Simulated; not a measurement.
# Band gap of Ge3N4 (P6_3/m) from density functionals to GW, part 2 of 2

Aim: the gap of Ge3N4 (P6_3/m) at several levels of theory on one structure, with the time that each takes.

Density functionals, hybrids and G0W0, plane waves, PAW. Known limits of the many-body steps: finite bands, screening cutoff and k mesh; no spin-orbit coupling in G0W0.

So far. Step 6 (HSE06 on the 3×3×6 mesh): Over mesh and listed points the gap is 3.667 eV, direct, at k = Γ. HSE06 against PBE: 3.667 − 2.161 = +1.506 eV. The runs also differ in mesh (6×6×8 and 3×3×6), so how much of this comes from the functional alone is not known. Step 7 (PBE0 on the 3×3×6 mesh): Over mesh and listed points the gap is 4.394 eV, direct, at k = Γ. PBE0 against HSE06: 4.394 − 3.667 = +0.727 eV, with the same mesh, files and cutoff, and both edges at the same k points.

In doubt: masses and optical values from hybrid runs of this build are listed as unsure (steps 10, 11), which bears on the screening that GW takes from such a start.

**8. DDH-PBE0 on the 3×3×6 mesh**

The input asks for a share of exact exchange of one over the crystal's ε∞, which the program works out first.

This step: DFT, dielectric-dependent PBE0 (fraction 1/eps_inf of PBE), plane waves, PAW.

File input.yaml:

```yaml
crystal:
  lattice:
    - [8.0509314886, 0.0, 0.0]
    - [-4.0254657443, 6.9723111933, 0.0]
    - [0.0, 0.0, 3.08352139]
  atoms:
    - { symbol: Ge, position: [0.8291483, 0.2354845, 0.75] }
    - { symbol: Ge, position: [0.5936638, 0.8291483, 0.25] }
    - { symbol: Ge, position: [0.2354845, 0.4063362, 0.25] }
    - { symbol: Ge, position: [0.7645155, 0.5936638, 0.75] }
    - { symbol: Ge, position: [0.4063362, 0.1708517, 0.75] }
    - { symbol: Ge, position: [0.1708517, 0.7645155, 0.25] }
    - { symbol: "N", position: [0.66666667, 0.33333333, 0.75] }
    - { symbol: "N", position: [0.33333333, 0.66666667, 0.25] }
    - { symbol: "N", position: [0.6696316, 0.97271698, 0.75] }
    - { symbol: "N", position: [0.69691462, 0.6696316, 0.25] }
    - { symbol: "N", position: [0.97271698, 0.30308538, 0.25] }
    - { symbol: "N", position: [0.02728302, 0.69691462, 0.75] }
    - { symbol: "N", position: [0.3303684, 0.02728302, 0.25] }
    - { symbol: "N", position: [0.30308538, 0.3303684, 0.75] }
  host: atoms
kpoints:
  mp_grid: { grid: [3, 3, 6] }
  band_path:
    path:
      - [0.0, 0.0, 0.0]
      - [0.5, 0.0, 0.0]
      - [0.33333333, 0.33333333, 0.0]
      - [0.0, 0.0, 0.5]
      - [0.5, 0.0, 0.5]
      - [0.33333333, 0.33333333, 0.5]
    npoints: 1
hamiltonian:
  xc:
    exchange: pbe
    correlation: pbe
    exx: { coeff: inverse_dielectric }
scf:
  occupations: { method: fixed }
  n_extra_bands: 8
output:
  eigenvalues: true
```

The run is started by

```bash
$ dft run input.yaml --threads 2 --pin off --max-ram 92160MiB --backend cuda --events-out ev --progress --plain --runs-dir out --devices 1 --max-vram 13GiB  # rebuilt from the run's record
```

Numbers of over 12 decimals in the logs are rounded to 6 here.

Output:

```text
[...]
the fraction of exact exchange is that of a crystal of Ge6N8
GPUs: using 1 of 1 available (devices: 1).
[...]
a weight of exact exchange comes from the crystal, and the text's number only plans the run
Solving k-mesh 6×6×6 for the fraction of exact exchange
[...]
Fermi energy:    7.830071 eV
[...]
--- Band table (eV; the first three rows and the last of 12) ---
  k-point 0: bands = [... 58 lower, 7.0166, 7.3503, 7.6190, 7.8301, 11.7321, 13.1308, 13.1308, 13.2768, ... 4 higher]
  k-point 1: bands = [... 58 lower, 6.9130, 6.9130, 6.9175, 7.7653, 13.0182, 14.1519, 14.1519, 15.1702, ... 4 higher]
  k-point 2: bands = [... 58 lower, 6.5424, 6.6983, 6.6983, 7.4289, 14.0286, 14.0286, 14.7822, 15.1450, ... 4 higher]
  k-point 11: bands = [... 58 lower, 6.7420, 6.7420, 6.8058, 6.8058, 13.6492, 13.6492, 14.7003, 14.7003, ... 4 higher]
[key lines of the parts left out:]
Free energy (F): -28846.398892 eV
```

Run time: 3.9 min. Hardware: 1 × NVIDIA H100 80GB HBM3 (shared by 6 runs) with 2 threads of AMD EPYC 7R13 (Zen 3), shared host; peak memory 6.1 GiB; 6 min of CPU time.

Numbers from this step:

| Property | Result |
| --- | --- |
| gap | 3.902 eV |
| valence top at | Γ |
| conduction bottom at | Γ |
| least direct gap | 3.902 eV |
| exact-exchange fraction | 0.1963 |

Over mesh and listed points the gap is 3.902 eV, direct, at k = Γ. DDH-PBE0 against PBE0: 3.902 − 4.394 = −0.492 eV, with the same mesh, files and cutoff, and both edges at the same k points.

**9. G0W0@PBE, 3×3×4 mesh, 795 empty bands, screening to 160 eV**

G0W0 replaces the xc potential by a self-energy built once from the orbitals of the start. Levels are corrected in the window of bands that the input names, at points of the mesh.

This step: G0W0 on PBE, plane waves, PAW.

Edit input.yaml of step 8 so:

```diff
@@ -20,23 +20,13 @@
     - { symbol: "N", position: [0.30308538, 0.3303684, 0.75] }
-  host: atoms
 kpoints:
-  mp_grid: { grid: [3, 3, 6] }
-  band_path:
-    path:
-      - [0.0, 0.0, 0.0]
-      - [0.5, 0.0, 0.0]
-      - [0.33333333, 0.33333333, 0.0]
-      - [0.0, 0.0, 0.5]
-      - [0.5, 0.0, 0.5]
-      - [0.33333333, 0.33333333, 0.5]
-    npoints: 1
+  mp_grid: { grid: [3, 3, 4] }
 hamiltonian:
-  xc:
-    exchange: pbe
-    correlation: pbe
-    exx: { coeff: inverse_dielectric }
+  xc: pbe
 scf:
   occupations: { method: fixed }
-  n_extra_bands: 8
-output:
-  eigenvalues: true
+gw:
+  n_empty_bands: 795
+  ecut_chi: 160.0
+  qp_bands: [v4, c4]
+  qp_kpoints: band_edges
+  screening: { model: contour_deformation }
```

Output:

```text
GPUs: using 1 of 1 available (devices: 1).
[...]
GPU FFT provider: cuFFT
GPU libraries: cuBLAS 13.8.2, cuFFT 12.4.0, cuSOLVER 12.3.4
Crystal: 14 atoms, lattice volume = 173.089 Å³
Basis set: ecut = 420 eV, 3377 PW (Γ)
Bands: 76, of which v1, the nominal top of the filled ones, is band 62 counted from 1 (61 counted from 0)
Symmetry: 12 space group operations
[...]
k-points: 9 of 36
[...]
0    66     12.5878    -9.5351    -4.5236   -14.6742  0.8170    13.2068    13.2032  root
[...]
8    63     12.9077   -10.9436    -4.5223   -16.1671  0.8116    13.6133    13.6088  root
     8    64     12.9077   -10.9436    -4.5223   -16.1671  0.8116    13.6133    13.6088  root
     8    65     13.9287   -10.8353    -4.6029   -16.2002  0.8052    14.6968    14.6908  root
     8    66     13.9287   -10.8353    -4.6029   -16.2002  0.8052    14.6968    14.6908  root
[key lines of the parts left out:]
SCF converged after 8 iterations
Free energy (F): -28841.831923 eV
Fermi energy:    8.881377 eV
```

Wall time 39 s (1 × NVIDIA H100 80GB HBM3 (shared by 6 runs) with 2 threads); peak memory 2.4 GiB; 58 s of CPU time.

Numbers from this step:

* bands summed: 857
* RPA ε∞ on this mesh (eigenvalues): 4.874, 4.874, 5.496
* plane waves in the screening matrix: 793
* G0W0 gap over the corrected points: 3.639 eV
* k of the valence top: 0, 0, 0
* k of the conduction bottom: 0, 0, 0
* starting gap on the mesh: 2.161 eV
* Z at the valence top: 0.7634
* Z at the conduction bottom: 0.8046
* least direct G0W0 gap over the corrected points: 3.639 eV

Over 8 of 9 irreducible mesh points the G0W0 gap is 3.639 eV, direct, at k = Γ. The PBE gap of this run on the mesh is 2.161 eV. The two states that bound the G0W0 gap lie that far apart at the start, so the correction of the gap is 3.639 − 2.161 = +1.478 eV.

**10. G0W0@HSE06, 3×3×4 mesh, 369 empty bands, screening to 96 eV**

This step: G0W0 on HSE06, plane waves, PAW.

Edit input.yaml of step 9 so:

```diff
@@ -23,3 +23,3 @@
 hamiltonian:
-  xc: pbe
+  xc: hse06
 scf:
@@ -27,4 +27,4 @@
 gw:
-  n_empty_bands: 795
-  ecut_chi: 160.0
+  n_empty_bands: 369
+  ecut_chi: 96
   qp_bands: [v4, c4]
```

Output:

```text
GPUs: using 1 of 1 available (devices: 1).
[...]
GPU FFT provider: cuFFT
GPU libraries: cuBLAS 13.8.2, cuFFT 12.4.0, cuSOLVER 12.3.4
Crystal: 14 atoms, lattice volume = 173.089 Å³
Basis set: ecut = 420 eV, 3377 PW (Γ)
Bands: 76, of which v1, the nominal top of the filled ones, is band 62 counted from 1 (61 counted from 0)
Symmetry: 12 space group operations
[...]
k-points: 9 of 36
[...]
0    65     12.9902   -10.5447    -4.0504   -15.2908  0.8364    13.6888    13.6858  root
     0    66     13.1164    -8.9682    -4.0856   -13.6211  0.8442    13.6858    13.6837  root
[...]
8    63     13.4953   -10.3466    -4.0551   -15.0613  0.8395    14.1577    14.1550  root
     8    64     13.4953   -10.3466    -4.0551   -15.0613  0.8395    14.1577    14.1550  root
     8    65     14.5448   -10.2551    -4.1039   -15.0686  0.8349    15.2577    15.2544  root
     8    66     14.5448   -10.2551    -4.1039   -15.0686  0.8349    15.2577    15.2544  root
[key lines of the parts left out:]
Free energy (F): -28847.096909 eV
Fermi energy:    7.929239 eV
```

Run time: 64 s. Hardware: 1 × NVIDIA H100 80GB HBM3 (shared by 6 runs) with 2 threads; peak memory 2.3 GiB.

This step gave:

```yaml
bands_summed: 431
rpa_eps_infinity_on_this_mesh_eigenvalues: 3.929, 3.929, 4.335
plane_waves_in_the_screening_matrix: 377
g0w0_gap_over_the_corrected_points: 4.310 eV
k_of_the_valence_top: 0, 0, 0
k_of_the_conduction_bottom: 0, 0, 0
starting_gap_on_the_mesh: 3.676 eV
z_at_the_valence_top: 0.7985
z_at_the_conduction_bottom: 0.8348
least_direct_g0w0_gap_over_the_corrected_points: 4.310 eV
```

Over 8 of 9 irreducible mesh points the G0W0 gap is 4.310 eV, direct, at k = Γ. The HSE06 gap of this run on the mesh is 3.676 eV. The two states that bound the G0W0 gap lie that far apart at the start, so the correction of the gap is 4.310 − 3.676 = +0.634 eV. G0W0@HSE06 against G0W0@PBE with 431 bands (a further run, in the table below): 4.310 − 3.642 = +0.668 eV, with the same mesh, files and cutoffs, and both edges at the same k points.

**11. G0W0@PBE0, 3×3×4 mesh, 369 empty bands, screening to 96 eV**

This step: G0W0 on PBE0, plane waves, PAW.

Edit input.yaml of step 10 so:

```diff
@@ -23,3 +23,3 @@
 hamiltonian:
-  xc: hse06
+  xc: pbe0
 scf:
```

Output:

```text
GPUs: using 1 of 1 available (devices: 1).
[...]
GPU FFT provider: cuFFT
GPU libraries: cuBLAS 13.8.2, cuFFT 12.4.0, cuSOLVER 12.3.4
Crystal: 14 atoms, lattice volume = 173.089 Å³
Basis set: ecut = 420 eV, 3377 PW (Γ)
Bands: 76, of which v1, the nominal top of the filled ones, is band 62 counted from 1 (61 counted from 0)
Symmetry: 12 space group operations
[...]
k-points: 9 of 36
[...]
0    65     13.3510   -10.5387    -3.9509   -14.9287  0.8448    13.7912    13.7901  root
     0    66     13.4817    -8.9577    -3.9833   -13.2442  0.8523    13.7853    13.7848  root
[...]
8    63     13.8583   -10.3363    -3.9561   -14.6911  0.8477    14.2578    14.2570  root
     8    64     13.8583   -10.3363    -3.9561   -14.6911  0.8477    14.2578    14.2570  root
     8    65     14.9161   -10.2433    -4.0003   -14.6884  0.8435    15.3621    15.3609  root
     8    66     14.9161   -10.2433    -4.0003   -14.6884  0.8435    15.3621    15.3609  root
[key lines of the parts left out:]
Free energy (F): -28847.665725 eV
Fermi energy:    7.534177 eV
```

It took 2.1 min on 1 × NVIDIA H100 80GB HBM3 (shared by 6 runs) with 2 threads; peak memory 2.3 GiB.

This step gave:

| Property | Result |
| --- | --- |
| bands summed | 431 |
| RPA ε∞ on this mesh (eigenvalues) | 3.708, 3.708, 4.055 |
| plane waves in the screening matrix | 377 |
| G0W0 gap over the corrected points | 4.519 eV |
| k of the valence top | 0, 0, 0 |
| k of the conduction bottom | 0, 0, 0 |
| starting gap on the mesh | 4.409 eV |
| Z at the valence top | 0.8087 |
| Z at the conduction bottom | 0.8432 |
| least direct G0W0 gap over the corrected points | 4.519 eV |

Over 8 of 9 irreducible mesh points the G0W0 gap is 4.519 eV, direct, at k = Γ. The PBE0 gap of this run on the mesh is 4.409 eV. The two states that bound the G0W0 gap lie that far apart at the start, so the correction of the gap is 4.519 − 4.409 = +0.110 eV. G0W0@PBE0 against G0W0@HSE06 with 431 bands: 4.519 − 4.310 = +0.209 eV, with the same mesh, files and cutoffs, and both edges at the same k points. The program's warnings for this run: coarse exchange mesh.

**12. All levels together**

Each gap is the least one over the points named; times are wall times on shared hosts, not benchmarks. A G0W0 time includes the run's own self-consistent start. Runs with listed points see these and the mesh alone, so an edge that moves elsewhere is missed. Rows marked * are further runs, not shown as steps, whose inputs differ from the G0W0 step on the same start in the columns given; solver thresholds can differ too.

```
     level   mesh       files, cutoff  bands summed, screening                          points  gap (eV)  valence top  conduction bottom  least direct gap (eV)     time
       LDA  6×6×8  soft_2 PAW, 420 eV                        -          mesh and listed points     2.132            Γ                  Γ                  2.132    6.3 s
    PBEsol  6×6×8  soft_2 PAW, 420 eV                        -          mesh and listed points     2.116            Γ                  Γ                  2.116    8.2 s
       PBE  6×6×8  soft_2 PAW, 420 eV                        -                   mesh and path     2.161            Γ                  Γ                  2.161    7.8 s
   PBE+SOC  6×6×8  soft_2 PAW, 420 eV                        -          mesh and listed points     2.161            Γ                  Γ                  2.161    9.4 s
     HSE06  3×3×6  soft_2 PAW, 420 eV                        -          mesh and listed points     3.667            Γ                  Γ                  3.667     50 s
      PBE0  3×3×6  soft_2 PAW, 420 eV                        -          mesh and listed points     4.394            Γ                  Γ                  4.394     57 s
  DDH-PBE0  3×3×6  soft_2 PAW, 420 eV                        -          mesh and listed points     3.902            Γ                  Γ                  3.902  3.9 min
 G0W0@PBE*  3×3×4  soft_2 PAW, 420 eV               192, 48 eV  8 of 9 irreducible mesh points     3.471            Γ                  Γ                  3.471    8.4 s
 G0W0@PBE*  3×3×4  soft_2 PAW, 420 eV               431, 96 eV  8 of 9 irreducible mesh points     3.642            Γ                  Γ                  3.642     18 s
  G0W0@PBE  3×3×4  soft_2 PAW, 420 eV              857, 160 eV  8 of 9 irreducible mesh points     3.639            Γ                  Γ                  3.639     39 s
G0W0@HSE06  3×3×4  soft_2 PAW, 420 eV               431, 96 eV  8 of 9 irreducible mesh points     4.310            Γ                  Γ                  4.310     64 s
 G0W0@PBE0  3×3×4  soft_2 PAW, 420 eV               431, 96 eV  8 of 9 irreducible mesh points     4.519            Γ                  Γ                  4.519  2.1 min
```

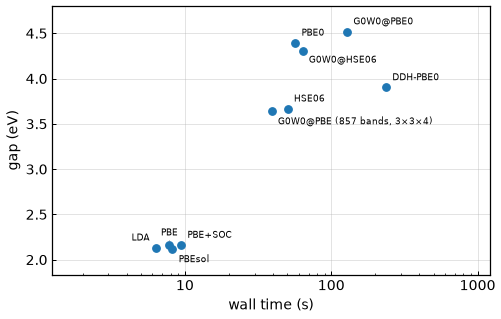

Gap against wall time for the runs shown as steps.

**13. Results**

| Quantity | Value |
| --- | --- |
| LDA, over mesh and listed points | 2.132 eV |
| PBEsol, over mesh and listed points | 2.116 eV |
| PBE, over mesh and path | 2.161 eV |
| PBE+SOC, over mesh and listed points | 2.161 eV |
| HSE06, over mesh and listed points | 3.667 eV |
| PBE0, over mesh and listed points | 4.394 eV |
| DDH-PBE0, over mesh and listed points | 3.902 eV |
| G0W0@PBE (857 bands, 3×3×4), over 8 of 9 irreducible mesh points | 3.639 eV |
| G0W0@HSE06, over 8 of 9 irreducible mesh points | 4.310 eV |
| G0W0@PBE0, over 8 of 9 irreducible mesh points | 4.519 eV |
| known limits | finite bands, screening cutoff and k mesh; no spin-orbit coupling in G0W0 |

**Reading.** The rows run from 2.116 eV (PBEsol) to 4.519 eV (G0W0@PBE0). They differ in mesh, bands and screening cutoff of G0W0 and the points over which the gap was sought as well as in level, so only pairs that share these are like for like. PBEsol against LDA: 2.116 − 2.132 = −0.016 eV, with the same mesh, files and cutoff, and both edges at the same k points. PBE against PBEsol: 2.161 − 2.116 = +0.045 eV, with the same mesh, files and cutoff, and both edges at the same k points. PBE+SOC against PBE: 2.161 − 2.161 = +0.000 eV, with the same mesh, set of files (read in its fully relativistic form for the spin-orbit run) and cutoff, and both edges at the same k points. The spin-orbit run sees mesh and listed points alone, so its gap is an upper bound: the coupling can move an edge off these points, and the change over the zone, its sign included where it is small, is not known. PBE0 against HSE06: 4.394 − 3.667 = +0.727 eV, with the same mesh, files and cutoff, and both edges at the same k points. DDH-PBE0 against PBE0: 3.902 − 4.394 = −0.492 eV, with the same mesh, files and cutoff, and both edges at the same k points. G0W0@HSE06 against G0W0@PBE with 431 bands: 4.310 − 3.642 = +0.668 eV, with the same mesh, files and cutoffs, and both edges at the same k points. G0W0@PBE0 against G0W0@HSE06 with 431 bands: 4.519 − 4.310 = +0.209 eV, with the same mesh, files and cutoffs, and both edges at the same k points. The dielectric-dependent hybrid took 0.196 of exact exchange, against 0.25 in PBE0. G0W0@PBE (857 bands, 3×3×4) moves the gap of its own start on the mesh by 3.639 − 2.161 = +1.478 eV, between the same two levels. Both edges that PBE shows over mesh and path lie at k points where levels were corrected. Levels at other points were not corrected, so a lower G0W0 gap elsewhere in the zone is not ruled out. G0W0@HSE06 moves the gap of its own start on the mesh by 4.310 − 3.676 = +0.634 eV, between the same two levels. Both edges that HSE06 shows over mesh and listed points lie at k points where levels were corrected. Levels at other points were not corrected, so a lower G0W0 gap elsewhere in the zone is not ruled out. G0W0@PBE0 moves the gap of its own start on the mesh by 4.519 − 4.409 = +0.110 eV, between the same two levels. Both edges that PBE0 shows over mesh and listed points lie at k points where levels were corrected. Levels at other points were not corrected, so a lower G0W0 gap elsewhere in the zone is not ruled out. What spin-orbit coupling does to the G0W0 levels was not computed, so no sum with the G0W0 gap is formed. For G0W0@PBE: from 192 bands and 48 eV to 857 bands and 160 eV the gap moves by 3.639 − 3.471 = +0.168 eV (rung by rung 3.471, 3.642, 3.639 eV); bands and screening cutoff rise together, so their parts are not told apart. The gap turns back along the series (3.471, 3.642, 3.639 eV), so no line is drawn and the limit is not known. The other G0W0 rows are shown at one basis each (431 bands), so their distance from the limit is not known here. For G0W0@PBE0: the program's warnings for this run: coarse exchange mesh. The G0W0 runs are scalar-relativistic. No pair of G0W0 runs that differ in the mesh alone is shown (3×3×4 is a supercell whose nearest images lie 12 Å apart), so the error from the mesh is not known here. G0W0@PBE runs of this series with other atomic data on the same mesh, not shown as steps, give 3.665 eV (hard PAW, 870 eV, 431 bands, screening to 96 eV; the table's row with the same empty bands and screening cutoff has 3.642 eV); where bands and cutoffs differ too, the part of the files is not isolated.

[Paths, hosts, dates, memory and timing lines, banners, echoed tables and standing remarks are left out of the program output.]

[Logs are printed without paths, hosts, clocks, repeated set-up lines and the standing remarks that a program may print on its own settings, such as how far it seeks lower states.]

[Runs of the session that timed out or met a known fault of the program may be left out.]

[Cells called generated may have been cut or substituted from an entry of the Crystallography Open Database or the Materials Project.]

[Hosts, paths, dates, database ids (printed as entryN), source tags and the programs' standing remarks are cut or masked in the printed files.]

[Where an RPA ε∞ is given, it is that of the G0W0 mesh and is not shown converged in it. Names of k-points follow the symmetry that the program found, which can be lower than the space group named. Band edges on a path are those of the sampled points; other points can move an edge, and change direct to indirect where valleys lie close.]

[Hybrid gaps are those of their k-mesh and are not shown converged in it.]
